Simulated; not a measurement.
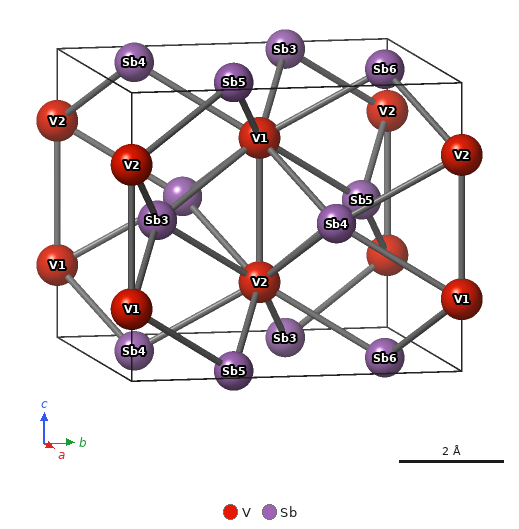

*The structure as given in the input (ball-and-stick view of the cell 2 times as large as that of the calculation, set on its symmetry axes, seen slightly off an axis; atoms are numbered from 1 in the order of the input). An atom can appear more than once, as a periodic image.*

Run report: VSb2, single-point calculation

The run: single-point calculation of VSb2 (6 atoms in the cell). Method and program: DFT PBE, scalar-relativistic, plane waves, PAW, spin-polarised.

The structure derives from an entry of the Crystallography Open Database. Figures and captions count atoms from 1; the log counts them from 0 in places.

**Input**
```yaml
crystal:
  lattice:
    - [-3.2769, 3.2769, 2.8183]
    - [3.2769, -3.2769, 2.8183]
    - [3.2769, 3.2769, -2.8183]
  atoms:
    - { symbol: V, position: [0.25, 0.25, 0.0], spin: 0.17 }
    - { symbol: V, position: [0.75, 0.75, 0.0], spin: 0.17 }
    - { symbol: Sb, position: [0.65568, 0.15568, 0.81136], spin: -0.01 }
    - { symbol: Sb, position: [0.15568, 0.34432, 0.5], spin: -0.01 }
    - { symbol: Sb, position: [0.34432, 0.84432, 0.18864], spin: -0.01 }
    - { symbol: Sb, position: [0.84432, 0.65568, 0.5], spin: -0.01 }
magnetization:
  spin_polarized: true
basis:
  ecutwfc: 420
  fft_grid_basis: typed
kpoints:
  mp_grid: { grid: [8, 8, 8] }
hamiltonian:
  xc: pbe
  pseudopotentials: { kind: paw }
scf:
  occupations: { method: gaussian, width: 0.05 }
  n_extra_bands: 8
output:
  forces: true
  stress: false
  eigenvalues: true
  bader: false
  write_density: false
  volumetric_format: npy
  populations: true
  band_densities:
    - { e_range: [-0.25, 0.25] }
    - { e_range: [-1.2, 0.0] }
    - { e_range: [0.0, 1.2] }
    - { e_range: [-6.62, -4.4] }
    - { e_range: [-4.4, -2.2] }
    - { e_range: [-13.33, -7.81] }
  dos:
    e_range: [-30, 8]
    de: 0.02
    method: { smearing: { sigma: 0.03, scheme: gaussian } }
    projected: { site_lists: { Sb: [Sb], V: [V] } }
checkpoint:
  read: start.run
  write: ck
  compress: false
  write_wavefunctions: false
  write_every: 100000
```

Run on 2 threads of Arm Neoverse N1, 98 GiB of memory available, shared host.

Command:
```bash
dft run input.yaml --threads 2 --pin off --max-ram 4096MiB --backend cpu --events-out ev --progress --plain --runs-dir out
```

**What the program printed**
```
Warning: the band count 51 (scf.n_extra_bands) hosts the net moment |M| = 0.3000 μB (N_el = 86) but caps the reachable moment at 2·n_bands − N_el = 16.0000 μB, below the 52 bands that the automatic rule leaves for it — a moment growing past the seed, or the majority channel's smearing tail, pins there with fewer empty majority states than that count leaves; raise or omit scf.n_extra_bands unless the cap is intended
Warning: checkpoint.read: spin seed differs: saved 2f3c6b069829…, current f4e4098bfc7b…; the loaded state replaces the seed-built initial guess (but the starting_ns of a DFT+U solve that opens without the state's occupation matrices), so the run may converge into the producing seed's basin, or, where the symmetry group that follows from this deck's starting moments and starting_ns does not hold the saved magnetisation, lose that magnetisation at its first build. Where atoms have moved since the state was saved, this difference can also decide whether moments are moved with them. A self-consistent run of this deck without the state starts from its starting moments and, under a DFT+U term, its starting_ns
scf.n_extra_bands = 8 over 43 filled bands (N_el = 86.0): the run solves 51 bands
Engine: dft, aarch64-unknown-linux-gnu
Pseudopotentials: kind: paw
Pseudopotential: V, paw, valence charge 13, recommended cutoff 420 eV (normal), V.paw
Pseudopotential: Sb, paw, valence charge 15, recommended cutoff 420 eV (normal), Sb.paw
Functional definition: PBE
  parameter kappa = 0.804
  parameter beta = 0.06672455060314922
  exchange = pbe_x(kappa = kappa, mu = beta*pi^2/3)
  correlation = pbe_c(beta = beta)
Crystal: 6 atoms, lattice volume = 121.052 Å³
Basis set: ecut = 420 eV, 2345 PW (Γ), exchange–correlation on 80×80×80 points (8 copies of the dense FFT grid, shifted against one another)
Bands: 51, of which v1, the nominal top of the filled ones, is band 43 counted from 1 (42 counted from 0)
Symmetry: 16 space group operations
Space group: I4/mcm (ITA 140), of the structure as read, at distance tolerance 4.9e-5 Å
Magnetic group: BNS 140.541 (UNI 1201), of the structure as read, at distance tolerance 4.9e-5 Å
k-points: 59 of 512
Non-local potential: V, projectors of the file, l = 0: 3, l = 1: 2, l = 2: 3, l = 3: 1
Non-local potential: Sb, projectors of the file, l = 0: 2, l = 1: 2, l = 2: 2, l = 3: 2
PAW form: soft (Blöchl's): semilocal exchange-correlation on the pseudo side does not see the compensation charge
PAW one-centre angular grid: V, 590 points (default); XC on 64 Gauss nodes
PAW one-centre angular grid: Sb, 590 points (default); XC on 64 Gauss nodes
Initial density: read from a saved state, or passed on in memory by an earlier SCF of this step, an earlier step, the calling program or the single point that the run made first
Stability of the state it starts from, as read at its close in the collinear treatment: not read negative (Ritz values of 1 − χ₀K, real part plus size of imaginary part, from 0.31 to 0.33, by its mixing steps under the symmetry group of the SCF that read it); its run was given moments
Starting moments: Σ|m| = 0.38 μB on 6 of 6 sites; this step starts from the density that it was given
Initial wavefunctions: pseudopotential atomic-orbital guess
Functional: x = pbe(κ = 0.804, μ = 0.2195149727645171), c = pbe(β = 0.06672455060314922)
iter 1 solved again at ethr=4.11e-7 eV; its pass at ethr=3.10e-3 eV (dr2=3.53e-4 eV) is discarded
SCF iter   1: F=—  HF=-31763.112532 eV  |F-HF|=—  |Δ(HF+E_count)|=         —  Δρ=4.65e-7 (↑3.89e-7 ↓4.65e-7)  dr2=1.00e-9  dr2_m=4.51e-12  M=0.333 μB ∫|m|=0.416 μB  β_m=0.30  ethr=4.11e-7  ⟨swp⟩=3.0  Hψ=37353  notcnv=0
eigensolver tolerance schedule: the retry pair's looser diagonalisation over-reported the residual by 352077.18 of it (diagonalisation noise at an unbounded share of the residual, at the tolerance the schedule requests for it); recorded, not acted on — ethr = c·dr2/N_el stays at c = 1.0e-1
preconditioner: auto → Kerker (q_TF=auto, 2.577 Å⁻¹)  [metal: Δε(μ)=0.001 eV  Ē_g=6.014 eV  σ=0.050 eV  W_gap=0.02  n_scr=34 (ndim 8)  ℏωp=18.5 eV  f_vac=0.000  D(μ)=5.30/eV (n_scr^D=46)]
spin=Collinear: Kerker preconditioning applied to the charge; magnetization (m = ρ↑ − ρ↓) channel mixes plain (no charge-response kernel on spin).
SCF iter   2: F=—  HF=-31763.112531 eV  |F-HF|=—  |Δ(HF+E_count)|=   1.41e-6  Δρ=1.49e-7 (↑1.49e-7 ↓1.04e-7)  dr2=4.31e-11  dr2_m=6.31e-12  M=0.333 μB ∫|m|=0.416 μB  β_m=0.29  ethr=1.17e-12  ⟨swp⟩=7.8  Hψ=23971  notcnv=0
SCF iter   3: F=-31763.112531 eV  HF=-31763.112531 eV  |F-HF|=7.28e-12  |Δ(HF+E_count)|=  1.46e-11  Δρ=1.07e-7 (↑1.07e-7 ↓1.03e-7)  dr2=3.13e-11  dr2_m=5.41e-12  M=0.333 μB ∫|m|=0.416 μB  ethr=1.00e-12  ⟨swp⟩=1.0  Hψ=12560  notcnv=0
SCF 1 converged in 3 iterations: F = -31763.112531 eV  dr2 = 3.13e-11
  greatest PAW one-centre occupation: 0.999 electrons in one spin orbital (limit 2), on the V atom at site 1 (counted from 0), in its partial waves of l = 0
NSCF: frozen V_eff on 58 k-points
SCF converged after 3 iterations
Magnetization: 0.3330 μB (43.1665 up, 42.8335 down)
Absolute magnetization: 0.4176 μB (∫|ρ↑−ρ↓|, with the PAW one-centre terms)
Spin contamination: 0.0055 ħ² per cell (⟨S²⟩ above its minimum at these occupations)
Per-site moments (μB) at R_I (Å): [(0.1650990548211526, 1.1625487499999998), (0.16509905482115256, 1.1625487499999998), (-0.00650836436470851, 1.1753695328150868), (-0.006508364364708335, 1.1753695328150868), (-0.0065083643647085125, 1.1753695328150868), (-0.00650836436470832, 1.1753695328150868)]
Free energy (F): -31763.112531 eV
Harris-Foulkes:  -31763.112531 eV  (|F-HF|=7.28e-12)
Internal energy: -31763.105903 eV  (E = F + TS)
E sigma→0 (E₀):  -31763.109217 eV
Entropy (-TS):   -0.006628 eV (-1.105 meV/atom)
Fermi energy:    14.738248 eV
--- Per-component energies (eV) ---
  E_band       = -759.438014
  E_kinetic    = 1506.840325
  E_local      = -7317.210438  (includes V_loc(G=0)·N_el)
  E_nonlocal   = 1366.076846
  E_hartree    = 3395.741287
  E_xc         = -817.256014
  E_vxc        = -719.679838  (∫ρ·V_xc dr)
  E_paw        = -20535.019532  (= ΣΔE_a)
  E_vpaw       = -2386.947878  (= ΣTr[D̂ρ^β])
  E_aug_tail   = 0.000533  (compensation charges beyond the density's cutoff)
  E_ewald      = -9362.278911
  E_smearing   = -0.006628  (= −TS)
  E_closure    = 0.000000  (closes the sum)
  Σ components = -31763.112531   (vs F -31763.112531, Δ=0.00e0)
--- Forces (eV/Å), atoms counted from 1 ---
  atom   1  V     -0.00000000    -0.00000000     0.00000000
  atom   2  V     -0.00000000    -0.00000000     0.00000000
  atom   3  Sb     0.10794167     0.10794167     0.00000000
  atom   4  Sb    -0.10794167     0.10794167     0.00000000
  atom   5  Sb    -0.10794167    -0.10794167     0.00000000
  atom   6  Sb     0.10794167    -0.10794167     0.00000000
  max |Σ_I F_I| component: 8.33e-17 eV/Å
--- Band table (eV; the first three rows and the last of 118) ---
  k-point 0 ↑: bands = ["-49.7207", "-49.6877", "-23.7342", "-23.5908", "-23.5908", "-23.5574", "-23.5574", "-23.4404", "-14.6332", "-14.6252", "-14.5843", "-14.5528", "-14.5528", "-14.5498", "-14.5498", "-14.5331", "-14.5281", "-14.5101", "-14.4968", "-14.4937", "-14.4896", "-14.4896", "-14.4848", "-14.4848", "-14.4764", "-14.4614", "-14.4465", "-14.4465", "1.4373", "5.8319", "6.8071", "6.8071", "9.7054", "10.2488", "10.2488", "10.7807", "11.0374", "11.3179", "11.3179", "11.8386", "12.7057", "13.2158", "14.4047", "14.6878", "15.4961", "15.4961", "15.5972", "15.5972", "15.9050", "16.2677", "18.1159"]
  k-point 1 ↑: bands = ["-49.7207", "-49.6877", "-23.7343", "-23.5911", "-23.5908", "-23.5575", "-23.5574", "-23.4405", "-14.6348", "-14.6266", "-14.5896", "-14.5514", "-14.5509", "-14.5501", "-14.5493", "-14.5313", "-14.5244", "-14.5096", "-14.4967", "-14.4937", "-14.4918", "-14.4884", "-14.4848", "-14.4843", "-14.4752", "-14.4656", "-14.4464", "-14.4439", "1.5437", "5.6844", "6.4786", "6.8205", "9.8112", "10.0569", "10.2973", "10.5215", "11.1091", "11.6758", "11.8134", "11.9505", "12.6027", "13.1326", "14.5886", "14.8941", "15.3752", "15.5468", "15.6011", "15.6440", "15.9867", "16.2991", "17.6781"]
  k-point 2 ↑: bands = ["-49.7206", "-49.6877", "-23.7345", "-23.5919", "-23.5906", "-23.5577", "-23.5573", "-23.4406", "-14.6393", "-14.6281", "-14.5997", "-14.5507", "-14.5487", "-14.5487", "-14.5486", "-14.5263", "-14.5183", "-14.5108", "-14.4968", "-14.4953", "-14.4911", "-14.4848", "-14.4848", "-14.4821", "-14.4729", "-14.4726", "-14.4464", "-14.4413", "1.8548", "5.1639", "5.9277", "6.8528", "9.8396", "10.0465", "10.4343", "10.7192", "10.8100", "11.7598", "12.3398", "12.6141", "12.7355", "12.9031", "14.6162", "15.1919", "15.4215", "15.5868", "15.7750", "15.9329", "16.2321", "16.5622", "17.2821"]
  k-point 58 ↓: bands = ["-49.5610", "-49.5279", "-23.6168", "-23.4153", "-23.4153", "-23.3802", "-23.3802", "-23.3206", "-14.6481", "-14.6428", "-14.6204", "-14.5895", "-14.5364", "-14.5364", "-14.5238", "-14.5238", "-14.5107", "-14.5107", "-14.5038", "-14.5010", "-14.4855", "-14.4855", "-14.4754", "-14.4737", "-14.4717", "-14.4675", "-14.4536", "-14.4536", "4.0618", "4.5608", "4.5608", "5.0107", "8.1529", "8.3392", "11.2099", "11.2099", "12.1616", "12.3546", "13.5704", "13.7945", "14.0122", "14.7632", "14.9221", "15.0665", "15.0665", "16.0973", "16.0973", "16.5755", "16.6898", "16.6898", "17.7434"]
--- Löwdin populations: 6 sites ---
  site symbol       q [e]    m [muB]
     0      V     12.6978     0.1928
     1      V     12.6978     0.1928
     2     Sb     15.0410    -0.0145
     3     Sb     15.0410    -0.0145
     4     Sb     15.0410    -0.0145
     5     Sb     15.0410    -0.0145
  spilling = 0.005122 (of n_electrons = 86.000000)
--- Band densities, each state counted as filled ---
  window                                       electrons  max residual (eV)  cut levels
  e_range: [-0.25, 0.25]             1.337891 + 1.304688             2.2e-4           0
  e_range: [-1.2, 0]                 2.123047 + 2.117188             2.1e-6           0
  e_range: [0, 1.2]                  3.906250 + 3.814453             1.8e-4           0
  e_range: [-6.62, -4.4]             2.224609 + 2.220703             1.7e-6           0
  e_range: [-4.4, -2.2]              4.001953 + 3.974609             2.0e-6           0
  e_range: [-13.33, -7.81]           4.000000 + 4.000000             2.3e-6           0
```

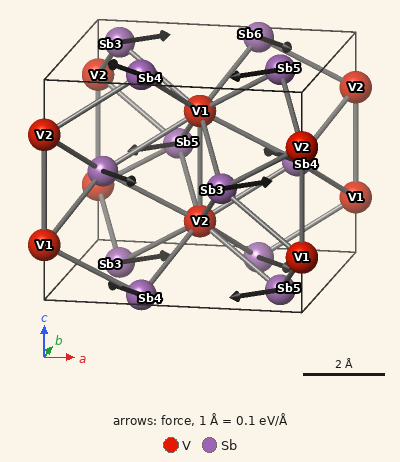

*Forces on the atoms as black arrows (ball-and-stick view of the cell 2 times as large as that of the calculation, set on its symmetry axes, seen slightly off an axis; atoms are numbered from 1 in the order of the input).*

The largest act on all 4 Sb atoms (0.15 eV/Å). The geometry is not a stationary point of this energy.

**Summary**

- outcome: converged
- space group (tolerance 0.01 Å): I4/mcm (140)
- electrons treated: 86
- free energy: −31763.1125 eV
- Fermi energy: 14.738 eV
- gap on the k-point mesh: none (metallic)
- net moment of the cell: 0.33 μB
- integrated absolute moment: 0.42 μB
- largest force (length of the vector): 0.153 eV/Å
- wall time: 66 s (CPU time 2.2 min)
- peak memory: 0.74 GiB

**Notes**

Notes on the run: the state was not tested for a lower one.
